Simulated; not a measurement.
# [NO3]− (nitrate): levels of theory compared

We compute a comparison of 6 runs (HSE06/STO-3G, wB97M-V/STO-3G, wB97X/STO-3G, MP2/STO-3G, UMP2/STO-3G, FCI/STO-3G) of [NO3]− (nitrate). 

Program for the calculation: unnamed code.

9 further runs of the same task are left out: 7 that didn't finish, 2 set aside as unsound or not needed.

**What is known from experiment.**

Infrared spectroscopy of nitrate enclosed in a cationic sodium tert-butoxide cage, [Na₁₃(OtBu)₁₂]⁺, gives the antisymmetric stretch at 1401 cm⁻¹ and the out-of-plane bend at 834 cm⁻¹ [2]. With ¹⁵N these bands move down to 1369 and 815 cm⁻¹, which confirms their origin [2]. The shifts of 32 and 19 cm⁻¹ test the calculated motion of nitrogen in each mode.

Infrared spectra of UV-photolysed ices, NH₃/O₂ and a water-poor H₂O/CO₂/NH₃/O₂ mixture, show two strong nitrate bands at 1385 and 1335 cm⁻¹ once heating to 160 K has driven off the ammonia; they almost vanish in water-dominated ices [1]. In the free, trigonal planar ion the antisymmetric stretch is doubly degenerate, so the pair probably reflects a degeneracy lifted by the surroundings. A calculation on the isolated ion gives one frequency here, not two.

Raman spectroscopy of the caged ion places the symmetric stretch at 1076 cm⁻¹, unchanged by ¹⁵N [2], as expected for a mode in which nitrogen stays at rest.

All these are observed fundamentals of an ion in contact with its neighbours. Anharmonicity puts the harmonic frequencies of the stretches higher, by roughly 1 to 3%.

Sources

[1] "Origin of the 6.85 micron band near young stellar objects: The ammonium ion (NH4+) revisited" (2002, arXiv:astro-ph/0212230)
[2] "Endohedral Mixed Aggregates: Sodium Alkoxide Cages with Organic or Inorganic Central Anions and Variable Hull" (2021, doi:10.1002/chem.202100912)

This is context; the session makes no direct comparison.

## (1) The structure to begin with

[NO3]− has 4 atoms, charge -1, and is taken as a singlet. As SMILES, `O=[N+]([O-])[O-]`. The O3–N2 distance was set to 1.870 Å, away from the relaxed value.

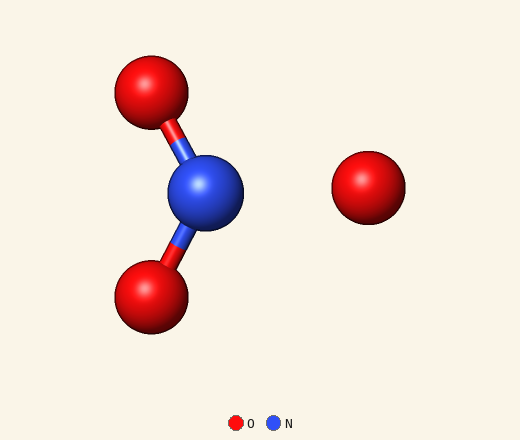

Viewed from a chosen angle; oxygen red, nitrogen blue.

## (2) The energy at HSE06/STO-3G (run 1)

in.yaml reads:

```yaml
crystal:
  periodic: [false, false, false]
  atoms:
    - symbol: O
      position_ang: [0.061293, 1.080736, 1.244094]
    - symbol: "N"
      position_ang: [-0.235227, 0.556696, 0.152564]
    - symbol: O
      position_ang: [0.470440, -1.113360, -0.305120]
    - symbol: O
      position_ang: [-1.002177, 1.146026, -0.633856]
basis:
  gaussian:
    orbitals: STO-3G
accuracy: high
hamiltonian:
  xc: hse06
total_charge: -1
```

Run with:

```bash
$ dft run in.yaml --threads 1 --pin off --max-ram 3480MiB --events-out events.jsonl --progress --plain --runs-dir runs
```

The log of the run:

```text
Warning: RAYON_NUM_THREADS=1 ignored (pool sized by the plan → 1); use --threads N
Functional definition: HSE06
  name "HSE06"
  parameter a = 0.25
  parameter omega = 0.11/bohr
  exchange = pbe_x - a*pbe_x_sr(omega) + a*exact_x_sr(omega)
  correlation = pbe_c
368 factors; integrals over basis functions are off by at most 4.4e-8 eV
50 factors; integrals over basis functions are off by at most 4.1e-10 eV
mean field evaluation 1: about -7493.4737 eV, gradient 6.1e1 eV
mean field evaluation 2: about -7265.6707 eV, gradient 7.9e1 eV
mean field evaluation 4: about -7482.2399 eV, gradient 4.5e1 eV
mean field evaluation 8: about -7509.0065 eV, gradient 2.8e-1 eV
mean field -7509.00697557 eV, -275.9509165645 hartree, gradient 6.1e-8 eV, S^2 0.000000; 0 other end points of the search recorded, 0 dependent functions left out
reference -7509.00697644 eV, -275.9509165963 hartree; 16, 16 occupied and 4, 4 virtual orbitals, 368 factors
Total energy: -7509.00697644 eV, -275.9509165963 hartree
```

Wall time 1.4 s (1 thread of Arm Neoverse V1, shared host); peak memory 0.09 GiB.

## (3) A single-point energy at wB97M-V/STO-3G (run 2)

molecule.yaml reads:

```yaml
crystal:
  periodic: [false, false, false]
  atoms:
    - symbol: O
      position_ang: [0.061293, 1.080736, 1.244094]
    - symbol: N
      position_ang: [-0.235227, 0.556696, 0.152564]
    - symbol: O
      position_ang: [0.470440, -1.113360, -0.305120]
    - symbol: O
      position_ang: [-1.002177, 1.146026, -0.633856]
basis:
  gaussian:
    orbitals: STO-3G
total_charge: -1
hamiltonian:
  xc: {name: wB97M-V}
accuracy: high
```

Run with:

```bash
$ dft run molecule.yaml --threads 1 --pin off --max-ram 3480MiB --events-out events.jsonl --progress --plain --runs-dir runs
```

The log of the run, shortened:

```text
Warning: RAYON_NUM_THREADS=1 ignored (pool sized by the plan → 1); use --threads N
Functional definition: wB97M-V
  name "wB97M-V"
[...]
  gx(w, u) = 1 - cx + cx01*u + cx10*w
  gss(w, u) = css00 + css04*u^4 + css10*w + css20*w^2 + css43*w^4*u^3
  gos(w, u) = cos00 + cos10*w + (cos20 + cos21*u)*w^2 + (cos60 + cos61*u)*w^6
[...]
      + integral(e_c_pw_mod_opposite_spin*gos(b97_w_opposite, b97_u_opposite)) + vv10(b, c)
368 factors; integrals over basis functions are off by at most 4.4e-8 eV
146 factors; integrals over basis functions are off by at most 9.0e-10 eV
[...]
mean field -7516.19849651 eV, -276.2152000845 hartree, gradient 2.0e-8 eV, S^2 0.000000; 0 other end points of the search recorded, 0 dependent functions left out
reference -7516.19849747 eV, -276.2152001197 hartree; 16, 16 occupied and 4, 4 virtual orbitals, 368 factors
Total energy: -7516.19849747 eV, -276.2152001197 hartree
```

Run time: 20 s. Hardware: 1 thread of Arm Neoverse V1, shared host; peak memory 0.24 GiB.

Runs 3 to 5 aren't shown in full; the table further down has their settings and results.

## (4) The energy at FCI/STO-3G (run 6)

run.yaml reads:

```yaml
crystal:
  periodic: [false, false, false]
  atoms:
    - {symbol: O, position_ang: [0.061293, 1.080736, 1.244094]}
    - {symbol: N, position_ang: [-0.235227, 0.556696, 0.152564]}
    - {symbol: O, position_ang: [0.470440, -1.113360, -0.305120]}
    - {symbol: O, position_ang: [-1.002177, 1.146026, -0.633856]}
basis:
  gaussian: {orbitals: STO-3G}
accuracy: high
correlation: {method: fci, frozen_orbitals: {"N": 1, O: 1}}
total_charge: -1
```

Run with:

```bash
$ dft run run.yaml --threads 1 --pin off --max-ram 3480MiB --events-out events.jsonl --progress --plain --runs-dir runs
```

The log of the run, shortened:

```text
Warning: RAYON_NUM_THREADS=1 ignored (pool sized by the plan → 1); use --threads N
Functional definition: HF
  name "HF"
[...]
368 factors; integrals over basis functions are off by at most 4.4e-8 eV
[...]
mean field -7480.29459955 eV, -274.8957562077 hartree, gradient 3.6e-8 eV, S^2 0.000000; 1 other end points of the search recorded, 0 dependent functions left out; unrestricted orbitals would lower it
unrestricted determinant -7481.34763565 eV, -274.9344545707 hartree, S^2 1.2851
4 core orbitals not correlated: weight in the atoms' cores, before any rotation towards them, 1.000 or more for the frozen orbitals, at most 0.000 for the correlated occupied ones
reference -7480.29459955 eV, -274.8957562077 hartree; 12, 12 occupied and 4, 4 virtual orbitals, 368 factors
state -7486.59637550 eV, -275.1273422025 hartree
Total energy: -7486.59637550 eV, -275.1273422025 hartree
```

It took 13 s on 1 thread of Arm Neoverse V1, shared host; peak memory 0.21 GiB.

## (5) All runs side by side

```tsv
run	level	frozen core orbitals	energy (Eh)	wall time
1	HSE06/STO-3G	–	-275.950917	1.4 s
2	wB97M-V/STO-3G	–	-276.215200	20 s
3	wB97X/STO-3G	–	-276.168676	4.8 s
4	MP2/STO-3G	4	-275.081143	0.28 s
5	UMP2/STO-3G	4	-275.047332	2.7 s
6	FCI/STO-3G	4	-275.127342	13 s
```

## (6) Results

| quantity | value |
| --- | --- |
| run 6: total energy | -275.12734 Eh |
| run 6: correlation energy (4 core orbitals frozen) | -231.6 mEh |

What this shows: Against full CI in this basis: MP2 +46.2 mEh; UMP2 +80.0 mEh. Totals of different functionals can't be ranked against each other. In run 4 the log says that unrestricted orbitals would lower the reference, so the values rest on an unstable closed-shell determinant (other closed-shell runs at this shape may share the fault). In runs 1, 2, 3, 4, 5, 6 the basis is minimal, so the values are rough. Spin contamination of the reference: run 5 ⟨S²⟩ = 1.29. Where it is this large, the reference is a mixture of spin states, and values that rest on it are in doubt. All runs together took 42 s, the longest 20 s.
